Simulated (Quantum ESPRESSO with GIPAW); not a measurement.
# Reading a static ²⁹Si powder pattern: SiO₂

SiO₂, cubic, space group Ia3̄ (No. 206). GIPAW with PBEsol, as programmed for Quantum ESPRESSO, gave the shielding tensors, after the atoms had been relaxed in the given cell. The plot shows what the Si site would give in a powder that doesn't spin, from the shielding tensor alone; couplings to other nuclei are left out, and 0.54 ppm of broadening is added. No reference line is used, so all values count from the isotropic shift.

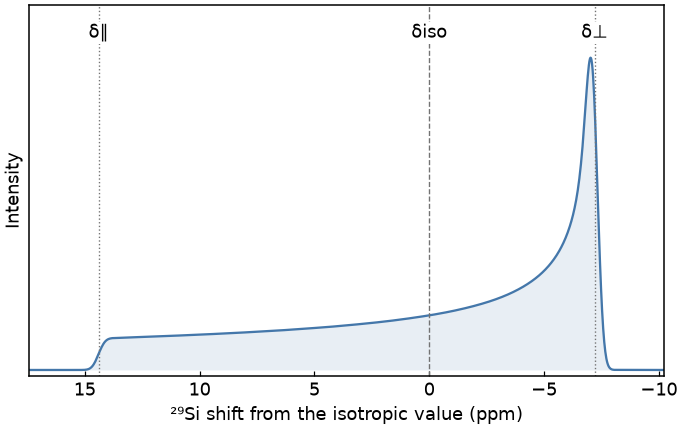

Each Si atom has four O at 1.60 to 1.63 Å, all of them bridging. Two of the three principal shifts coincide, so the pattern has one high edge at δ⊥ = −7.2 ppm, where the field lies across the unique axis, and runs out at δ∥ = 14.4 ppm, where it lies along it. Far more crystallites have the axis across the field than along it, which is why the edge at δ⊥ is the high one. The span is 21.6 ppm. Fast spinning at the magic angle would gather all this into one line at zero, the mean of the three. SiO₂ normally takes another structure (P3₁21).

Unless a measurement is named, the values are calculated.

Wall times in the study that this comes from, which may hold more runs than are used here (PBEsol, SiO2, 24 atoms, k-mesh 3×3×3, cutoff 55 Ry), all on 4 MPI ranks of Arm Neoverse V1, shared host:

| program | run | wall time |
| --- | --- | --- |
| Quantum ESPRESSO | SCF | 3.8 min |
| Quantum ESPRESSO's gipaw.x | NMR shieldings | 20 min |

Each time is that of one step. Some steps read the files of earlier runs, which need not all be listed here.

[This study's Quantum ESPRESSO runs used a patched development version (8.0dev).]
